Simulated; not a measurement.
## GaP: single-point calculation

- system: GaP (6 atoms in the cell)
- method: DFT PBE, scalar-relativistic, plane waves, PAW, no spin polarisation

The structure derives from an entry of the Crystallography Open Database. It belongs to a series of runs on one base structure; here: the crystal above the cut slid by 0/6 a1 + 2/6 a2. Figures and captions count atoms from 1; the log counts them from 0 in places.

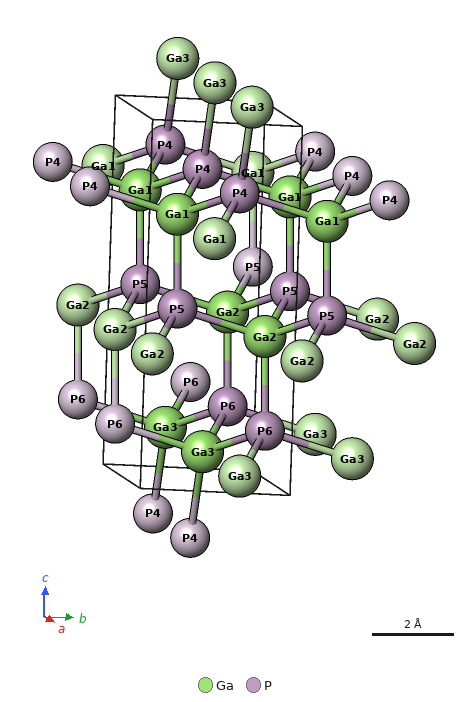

Figure 1. The structure as given in the input (ball-and-stick view of the cell of the calculation, set on other vectors, repeated 2 × 1 × 1, seen slightly off an axis; neighbours outside the cell are drawn fainter; atoms are numbered from 1 in the order of the input). An atom can appear more than once, as a periodic image. Near neighbours in the periodic cell (some may lie outside the picture): Ga has 4 P at 2.38 to 2.71 Å; P has 4 Ga at 2.38 to 2.71 Å.

**Summary**

```json
{"quantity": "outcome", "value": "converged"}
{"quantity": "space group (tolerance 0.01 Å)", "value": "P1 (1)"}
{"quantity": "electrons treated", "value": "54"}
{"quantity": "free energy", "value": "−13617.9155 eV"}
{"quantity": "Fermi energy", "value": "7.141 eV"}
{"quantity": "gap on the k-point mesh", "value": "0.08 eV"}
{"quantity": "pressure", "value": "−0.51 GPa"}
{"quantity": "largest force (length of the vector)", "value": "1.141 eV/Å"}
{"quantity": "hardware", "value": "2 threads of Intel Xeon @ 2.50GHz (Skylake/Cascade Lake), 32 GiB of memory available, shared host"}
{"quantity": "wall time", "value": "14 s (CPU time 28 s)"}
{"quantity": "peak memory", "value": "0.61 GiB"}
```

**The input**
```yaml
crystal:
  lattice:
    - [2.7525368121, -2.7525368121, 0.0]
    - [2.7525368121, 0.0, -2.7525368121]
    - [6.4225858949, 5.5050736242, 4.5875613535]
  atoms:
    - { symbol: Ga, position: [1.0, -0.2639, 0.7917] }
    - { symbol: Ga, position: [0.3333333333, 0.1805444444, 0.4583666667] }
    - { symbol: Ga, position: [0.6666666667, 0.6249888889, 0.1250333333] }
    - { symbol: P, position: [0.6666666667, 0.3749888889, 0.8750333333] }
    - { symbol: P, position: [1.0, -0.1805666667, 0.5417] }
    - { symbol: P, position: [0.3333333333, 0.2638777778, 0.2083666667] }
basis:
  ecutwfc: 420
kpoints:
  mp_grid: { grid: [8, 8, 3] }
hamiltonian:
  xc: pbe
scf:
  occupations: { method: gaussian, width: 0.05 }
output:
  forces: true
  stress: true
  eigenvalues: true
```

Command:
```bash
dft run input.yaml --threads 2 --pin off --max-ram 5120MiB --backend cpu --events-out ev --progress --plain --runs-dir out
```

**Log**
```
Engine: dft, x86_64-unknown-linux-gnu
Pseudopotentials: kind: paw
Pseudopotential: Ga, paw, valence charge 13, recommended cutoff 420 eV (normal), Ga.paw
Pseudopotential: P, paw, valence charge 5, recommended cutoff 420 eV (normal), P.paw
Functional definition: PBE
  parameter kappa = 0.804
  parameter beta = 0.06672455060314922
  exchange = pbe_x(kappa = kappa, mu = beta*pi^2/3)
  correlation = pbe_c(beta = beta)
Crystal: 6 atoms, lattice volume = 125.127 Å³
Basis set: ecut = 420 eV, 2477 PW (Γ), exchange–correlation on 54×54×144 points (8 copies of the dense FFT grid, shifted against one another)
Bands: 33, of which v1, the nominal top of the filled ones, is band 27 counted from 1 (26 counted from 0)
Symmetry: 1 space group operations
Space group: P1 (ITA 1), of the structure as read, at distance tolerance 5.0e-5 Å
k-points: 98 of 192 (time reversal used)
Non-local potential: Ga, projectors of the file, l = 0: 2, l = 1: 2, l = 2: 3, l = 3: 1
Non-local potential: P, projectors of the file, l = 0: 2, l = 1: 2, l = 2: 2
PAW form: soft (Blöchl's): semilocal exchange-correlation on the pseudo side does not see the compensation charge
PAW one-centre angular grid: Ga, 590 points (default); XC on 64 Gauss nodes
PAW one-centre angular grid: P, 110 points (default); XC on 64 Gauss nodes
Initial density: superposition of atomic densities (neutral atoms: chi_scale 0, normalization atom), corrected by the library's trained network
Initial wavefunctions: pseudopotential atomic-orbital guess
Functional: x = pbe(κ = 0.804, μ = 0.2195149727645171), c = pbe(β = 0.06672455060314922)
SCF iter   1: F=—  HF=-13617.921120 eV  |F-HF|=—  |Δ(HF+E_count)|=         —  Δρ=1.89e-3  dr2=7.74e-3  ethr=1.77e-3  ⟨swp⟩=7.1  Hψ=15114  notcnv=0  defer=6
preconditioner: auto → Resta (q_TF=auto, 2.372 Å⁻¹)  ε∞=4.2  [insulator: Δε(μ)=0.080 eV  Ē_g=13.653 eV  σ=0.050 eV  W_gap=0.74  n_scr=32 (ndim 8)  ℏωp=24.4 eV  f_vac=0.008  D(μ)=0.13/eV (n_scr^D=0)  ε∞_Penn≈4.2]
SCF iter   2: F=—  HF=-13617.915523 eV  |F-HF|=—  |Δ(HF+E_count)|=   5.60e-3  Δρ=1.11e-3  dr2=1.41e-3  ethr=1.43e-5  ⟨swp⟩=2.2  Hψ=6716  notcnv=0  defer=21
SCF iter   3: F=—  HF=-13617.915364 eV  |F-HF|=—  |Δ(HF+E_count)|=   1.60e-4  Δρ=5.18e-4  dr2=3.89e-4  ethr=2.62e-6  ⟨swp⟩=2.0  Hψ=5646  notcnv=0  defer=4
automatic band count: iteration 3 solves 32 bands in place of 33: the levels show a gap, and the empty bands left out lie too high to hold charge; the band table lists the bands solved (type scf.n_extra_bands for more)
SCF iter   4: F=—  HF=-13617.915412 eV  |F-HF|=—  |Δ(HF+E_count)|=   4.84e-5  Δρ=1.78e-4  dr2=5.69e-5  ethr=7.19e-7  ⟨swp⟩=3.0  Hψ=5797  notcnv=0  defer=4
SCF iter   5: F=—  HF=-13617.915450 eV  |F-HF|=—  |Δ(HF+E_count)|=   3.74e-5  Δρ=6.43e-5  dr2=5.02e-6  ethr=1.05e-7  ⟨swp⟩=2.0  Hψ=4116  notcnv=0  defer=4
SCF iter   6: F=—  HF=-13617.915454 eV  |F-HF|=—  |Δ(HF+E_count)|=   4.62e-6  Δρ=1.49e-5  dr2=4.62e-7  ethr=9.29e-9  ⟨swp⟩=2.0  Hψ=5322  notcnv=0  defer=4
SCF iter   7: F=-13617.915454 eV  HF=-13617.915454 eV  |F-HF|=8.88e-8  |Δ(HF+E_count)|=   1.78e-7  Δρ=7.29e-6  dr2=5.62e-8  ethr=1.85e-10  ⟨swp⟩=8.7  Hψ=15361  notcnv=0
SCF 1 converged in 7 iterations: F = -13617.915454 eV  dr2 = 5.62e-8
  greatest PAW one-centre occupation: 0.995 electrons in one spin orbital (limit 2), on the Ga atom at site 2 (counted from 0), in its partial waves of l = 2
SCF converged after 7 iterations
Free energy (F): -13617.915454 eV
Harris-Foulkes:  -13617.915454 eV  (|F-HF|=8.88e-8)
Internal energy: -13617.915284 eV  (E = F + TS)
E sigma→0 (E₀):  -13617.915369 eV
Entropy (-TS):   -0.000170 eV (-0.028 meV/atom)
Fermi energy:    7.141327 eV
--- Per-component energies (eV) ---
  E_band       = -190.670732
  E_kinetic    = 554.771656
  E_local      = -6636.407413  (includes V_loc(G=0)·N_el)
  E_nonlocal   = 1376.536020
  E_hartree    = 3063.405764
  E_xc         = -390.080010
  E_vxc        = -354.087592  (∫ρ·V_xc dr)
  E_paw        = -7675.741799  (= ΣΔE_a)
  E_vpaw       = -1258.299349  (= ΣTr[D̂ρ^β])
  E_aug_tail   = -0.000287  (compensation charges beyond the density's cutoff)
  E_ewald      = -3910.399216
  E_smearing   = -0.000170  (= −TS)
  E_closure    = 0.000000  (closes the sum)
  Σ components = -13617.915454   (vs F -13617.915454, Δ=0.00e0)
--- Forces (eV/Å), atoms counted from 1 ---
  atom   1  Ga    -0.13844315    -0.19978454     0.15681008
  atom   2  Ga    -0.03210272     0.16463198     0.16951192
  atom   3  Ga    -0.75506595    -0.26699904     0.38060673
  atom   4  P      1.00705819     0.32689915    -0.42529391
  atom   5  P     -0.00302760    -0.10466580    -0.20103967
  atom   6  P     -0.07841068     0.07992427    -0.08057535
  max |Σ_I F_I| component: 1.98e-5 eV/Å
--- Stress (GPa, compression-positive) ---
       -4.517339      -1.476797       0.655620
       -1.476797       1.361568       2.282204
        0.655620       2.282204       1.631263
  P = ⅓ Tr σ = -0.5082 GPa (-5.082 kbar)
--- Band table (eV; the first three rows and the last of 98) ---
  k-point 0: bands = ["-8.0695", "-8.0466", "-8.0165", "-7.9840", "-7.9556", "-7.7768", "-7.7142", "-7.7102", "-7.7016", "-7.6499", "-7.6453", "-7.6379", "-7.6326", "-7.5799", "-7.5603", "-5.5178", "-4.3926", "-4.1554", "1.5502", "2.0084", "5.6433", "5.7521", "5.9981", "6.1955", "6.4371", "6.6680", "7.1017", "7.7853", "8.5006", "8.7111", "10.5578", "10.6968"]
  k-point 1: bands = ["-8.0695", "-8.0466", "-8.0165", "-7.9840", "-7.9556", "-7.7770", "-7.7142", "-7.7103", "-7.7013", "-7.6499", "-7.6454", "-7.6378", "-7.6326", "-7.5799", "-7.5603", "-5.3824", "-4.9015", "-3.6810", "0.6082", "3.4985", "5.4061", "5.6898", "5.7847", "6.0620", "6.1940", "6.5920", "6.6315", "8.3026", "8.5730", "8.9349", "10.5200", "10.7315"]
  k-point 2: bands = ["-8.0704", "-8.0444", "-8.0199", "-7.9855", "-7.9531", "-7.7764", "-7.7214", "-7.7064", "-7.6959", "-7.6540", "-7.6423", "-7.6373", "-7.6314", "-7.5820", "-7.5603", "-5.3448", "-4.2609", "-3.9748", "1.5281", "2.1046", "4.4904", "4.9752", "5.2370", "5.4205", "5.8539", "6.3635", "7.0494", "8.8443", "9.3153", "9.4909", "10.3144", "10.7536"]
  k-point 97: bands = ["-8.1286", "-8.0169", "-8.0112", "-7.9725", "-7.9469", "-7.8088", "-7.7259", "-7.7127", "-7.6857", "-7.6511", "-7.6282", "-7.6269", "-7.6197", "-7.5740", "-7.5647", "-3.5430", "-3.1905", "-2.6690", "-0.0031", "0.4242", "0.7823", "3.4432", "4.2538", "4.5669", "4.7051", "5.1592", "5.6260", "7.5688", "8.6208", "8.9736", "9.9470", "10.6071"]
```

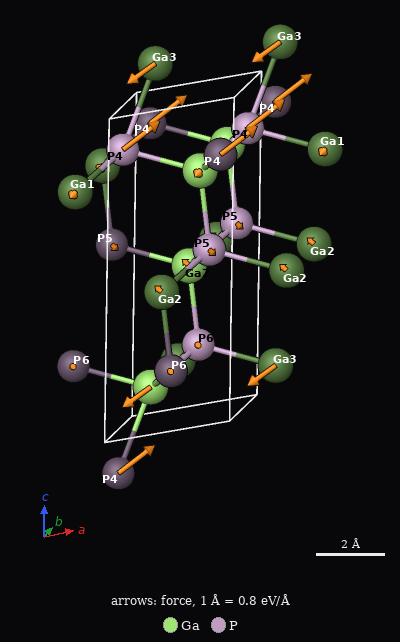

Figure 2. Forces on the atoms as orange arrows (ball-and-stick view of the cell of the calculation, set on other vectors, seen slightly off an axis; neighbours outside the cell are drawn fainter; atoms are numbered from 1 in the order of the input). The largest act on P4 (1.14 eV/Å); Ga3 (0.89 eV/Å). The geometry is not a stationary point of this energy.
